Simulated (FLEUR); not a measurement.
## A series of single points on Y

System: Y (P6₃/mmc, 2 atoms in the cell).
Method: Kohn-Sham DFT of a periodic cell, AM05, all-electron, no spin polarisation (FLEUR MaX-R8.1 (later development tree)).

The 5 runs differ only in the geometry, by an even scaling of the cell at fixed fractional positions. The structure derives from an entry of the Crystallography Open Database.

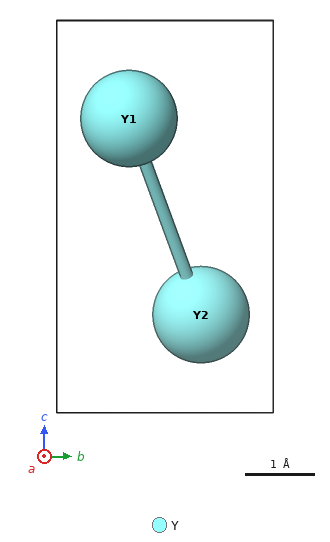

Figure 1. The structure of run 3 (ball-and-stick view of the cell of the calculation, along the a axis; atoms are numbered from 1 in the order of the input).

## Input of run 3
```
<?xml version="1.0" encoding="UTF-8" standalone="no"?>
<fleurInput fleurInputVersion="0.39">
   <comment>
      Y                                                                                                   
   </comment>
   <calculationSetup>
      <cutoffs Kmax="4.1" Gmax="12.7" GmaxXC="12.7" numbands="0"/>
      <scfLoop itmax="60" minDistance="0.00001" maxIterBroyd="15" imix="Anderson" alpha="0.05" precondParam="0.0" spinf="2.0" sdNocoIR="T"/>
      <coreElectrons ctail="T" frcor="F" kcrel="0" coretail_lmax="0"/>
      <xcFunctional name="LibXC" relativisticCorrections="F">
         <LibXCName exchange="gga_x_am05" correlation="gga_c_am05"/>
      </xcFunctional>
      <magnetism jspins="1"/>
      <soc l_soc="F" theta="0.0" phi="0.0" spav="F"/>
      <expertModes spex="0" secvar="F"/>
      <geometryOptimization l_f="F" forcealpha="1.0" forcemix="BFGS" epsdisp="0.00001" epsforce="0.00001"/>
      <ldaU l_linMix="F" mixParam="0.05" spinf="1.0"/>
   </calculationSetup>
   <cell>
      <bzIntegration valenceElectrons="22.0" mode="hist" fermiSmearingEnergy="0.00183747">
         <kPointListSelection listName="default-1"/>
         <!-- k-points included here -->
         <xi:include xmlns:xi="http://www.w3.org/2001/XInclude" href="kpts.xml"> </xi:include>
      </bzIntegration>
      <!-- symmetry operations included here -->
      <xi:include xmlns:xi="http://www.w3.org/2001/XInclude" href="sym.xml"> </xi:include>
      <bulkLattice scale="1.0">
         <bravaisMatrix>
            <row-1>    6.8925870668660396     0.0000000000000000     0.0000000000000000</row-1>
            <row-2>   -3.4462935334330198     5.9691554977712977     0.0000000000000000</row-2>
            <row-3>    0.0000000000000000     0.0000000000000000    10.8292645296327592</row-3>
         </bravaisMatrix>
      </bulkLattice>
   </cell>
   <atomSpecies>
      <species name="Yttrium (Y)" element="Y" atomicNumber="39">
         <mtSphere radius="2.66" gridPoints="879" logIncrement="0.014"/>
         <atomicCutoffs lmax="11" lnonsphr="8"/>
         <electronConfig flipSpins="F">
            <coreConfig>(1s1/2) (2s1/2) (2p1/2) (2p3/2) (3s1/2) (3p1/2) (3p3/2) (3d3/2) (3d5/2)</coreConfig>
            <valenceConfig>(4s1/2) (4p1/2) (4p3/2) (5s1/2) (4d3/2) (4d5/2)</valenceConfig>
            <stateOccupation state="(4d3/2)" spinUp="0.200000" spinDown="0.200000"/>
            <stateOccupation state="(4d5/2)" spinUp="0.300000" spinDown="0.300000"/>
         </electronConfig>
         <energyParameters s="5" p="5" d="4" f="4"/>
         <lo type="SCLO" l="0" n="4" eDeriv="0"/>
         <lo type="SCLO" l="1" n="4" eDeriv="0"/>
         <lo type="SCLO" l="1" n="4" eDeriv="1"/>
         <lo type="SCLO" l="2" n="4" eDeriv="2"/>
         <lo type="SCLO" l="3" n="4" eDeriv="2"/>
      </species>
   </atomSpecies>
   <atomGroups>
      <atomGroup species="Yttrium (Y)">
         <relPos label="                   1">-1.000/3.000 1.000/3.000 -1.000/4.000</relPos>
         <relPos label="                   2">1.000/3.000 -1.000/3.000 1.000/4.000</relPos>
         <force calculate="T" relaxXYZ="TTT"/>
      </atomGroup>
   </atomGroups>
   <output dos="F" band="F" slice="F">
      <checks vchk="F" cdinf="F"/>
      <bandDOS minEnergy="-.5*Htr" maxEnergy="0.5*Htr" sigma="0.015" storeEVData="T"/>
      <vacuumDOS vacdos="F" integ="F" star="F" nstars="0" locx1="0.0" locy1="0.0" locx2="0.0" locy2="0.0" nstm="0" tworkf="0.0"/>
      <unfoldingBand unfoldBand="F" supercellX="1" supercellY="1" supercellZ="1"/>
      <plotting iplot="0" polar="F">
         <plot TwoD="T" vec1="  1.0  0.0  0.0" vec2="  0.0  1.0  0.0" vec3="  0.0  0.0  1.0" zero="  0.0  0.0  0.0" file="plot"/>
      </plotting>
      <chargeDensitySlicing numkpt="0" minEigenval="0.0" maxEigenval="0.0" nnne="0" pallst="F"/>
      <specialOutput eonly="F"/>
      <moessbauerParams electricFieldGradient="T" isomerShift="T" coreHyperfine="T" valenceHyperfine="T"/>
      <magneticCircularDichroism mcd="F" energyLo="-10.0" energyUp="0.0"/>
   </output>
  <!-- We include the file relax.xml here to enable relaxations (see documentation) -->
  <xi:include xmlns:xi="http://www.w3.org/2001/XInclude" href="relax.xml"> <xi:fallback/> </xi:include>
</fleurInput>
```

Run 2 has the same physical settings and fractional positions; its lattice vectors (Å) are:
```
   3.598105    0.000000    0.000000
  -1.799052    3.116050    0.000000
   0.000000    0.000000    5.653150
```

## Results, with one run withheld

| run | volume per atom (Å³) | free energy per atom, from the lowest run given (meV) |
| --- | --- | --- |
| 1 | 31.031 | 0.00 |
| 2 | 31.691 | ? |
| 3 | 33.012 | 3.99 |
| 4 | 34.332 | 22.25 |
| 5 | 34.992 | 35.22 |

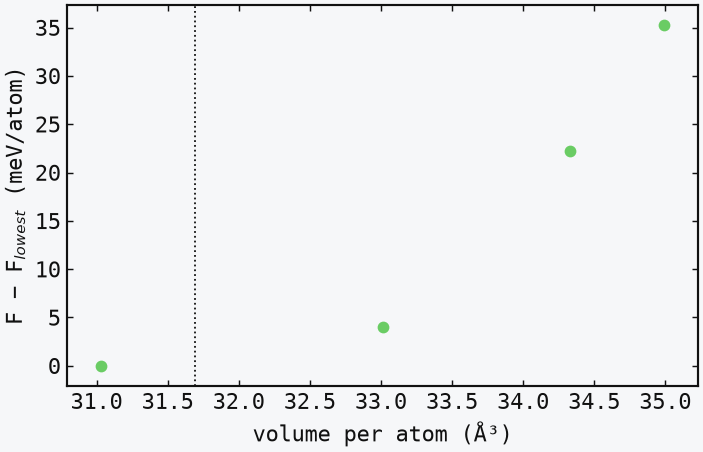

Figure 2. Free energy per atom of the runs given; the dotted line marks run 2.

What should run 2 give?

A quadratic polynomial in V^(−2/3) (the Birch–Murnaghan form), fitted to the 4 runs given, misses them by at most 0.02 meV per atom. With x = V^(−2/3) − 0.09665 Å⁻², it reads F = 6.8105 − 5897.2 x + 9.5782e+05 x² (meV per atom). At run 2 it gives −2.25 meV per atom, and the run itself gives −2.09. The fit has its minimum at 31.752 Å³ per atom, where V d²F/dV² gives 42.7 GPa. Cell shape and fractional positions are held, so this is the stiffness under even scaling; the relaxed bulk modulus wasn't computed.

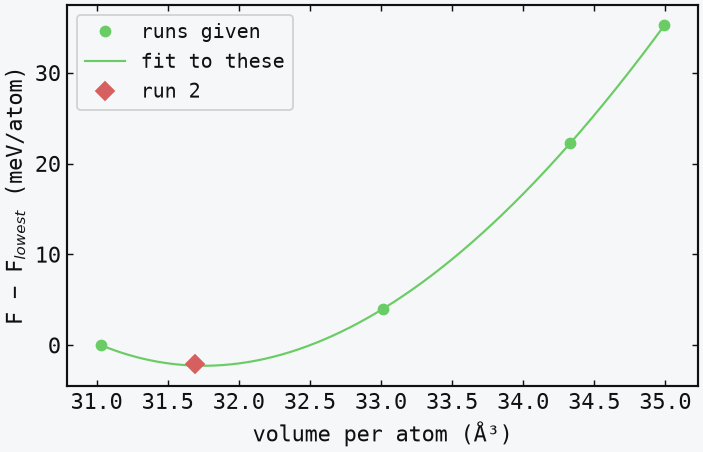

Figure 3. The fit and the withheld run.

## Output (run 2)
```
Welcome to FLEUR        (www.flapw.de)
      MaX-Release 8.1          (www.max-centre.eu)
 func_ids         135         120         135         120
The functional 'Armiento & Mattsson 05' is an exchange functional, it belongs to the 'GGA' family and is defined in the reference(s):
[1] R. Armiento and A. E. Mattsson.,  Phys. Rev. B 72, 085108 (2005)
[2] A. E. Mattsson, R. Armiento, J. Paier, G. Kresse, J. M. Wills, and T. R. Mattsson.,  J. Chem. Phys. 128, 084714 (2008)
The functional 'Armiento & Mattsson 05' is a correlation functional, it belongs to the 'GGA' family and is defined in the reference(s):
[1] R. Armiento and A. E. Mattsson.,  Phys. Rev. B 72, 085108 (2005)
[2] A. E. Mattsson, R. Armiento, J. Paier, G. Kresse, J. M. Wills, and T. R. Mattsson.,  J. Chem. Phys. 128, 084714 (2008)
 Using same functional for VXC and EXC

 ========== k-point set info ==========
 Selected k-point list: default-1
 k-point list type: mesh
 8 x 8 x 5
 Number of k points: 30

 ------------Calculation Setup---------------------------
 Number of MPI-tasks      :            1
 Number of PE/node        :            1
 Number of OMP-threads    :            1
 Most efficient MPI parallelization for:
           1           2           3           5           6          10          15          30
 Additional eigenvalue parallelization possible
 Number of basis functions:          593
 Approximate size of matrices (H+S) per k-point:         0.005 GB
 --------------------------------------------------------

 Iteration:     1   Distance:       2.99628989 me/bohr^3

 Iteration:     2   Distance:       2.82059468 me/bohr^3

 Iteration:     3   Distance:       0.99277925 me/bohr^3

 Iteration:     4   Distance:       0.23664519 me/bohr^3

 Iteration:     5   Distance:       0.13919780 me/bohr^3

 Iteration:     6   Distance:       0.01739917 me/bohr^3

 Iteration:     7   Distance:       0.01636873 me/bohr^3

 Iteration:     8   Distance:       0.00158682 me/bohr^3

 Iteration:     9   Distance:       0.00149614 me/bohr^3

 Iteration:    10   Distance:       0.00032222 me/bohr^3

 Iteration:    11   Distance:       0.00005229 me/bohr^3

 Iteration:    12   Distance:       0.00003664 me/bohr^3

 Iteration:    13   Distance:       0.00000438 me/bohr^3

 ********************************************************************
 Run finished successfully
 Stop message:
   all done
 ********************************************************************
```

Wall-clock times with 2 atoms in the input: AM05 equation of state (4 runs), 30 to 36 s each; AM05 band structure, 37 s. They ran on one thread of Arm Neoverse V2. Launch command of the longest: `inpgen -f crystal.txt -profile fastHighL; fleur_MPI; fleur_MPI (bands)`. The times give a sense of scale, and aren't a controlled comparison. The hosts were shared, so the times are rough.
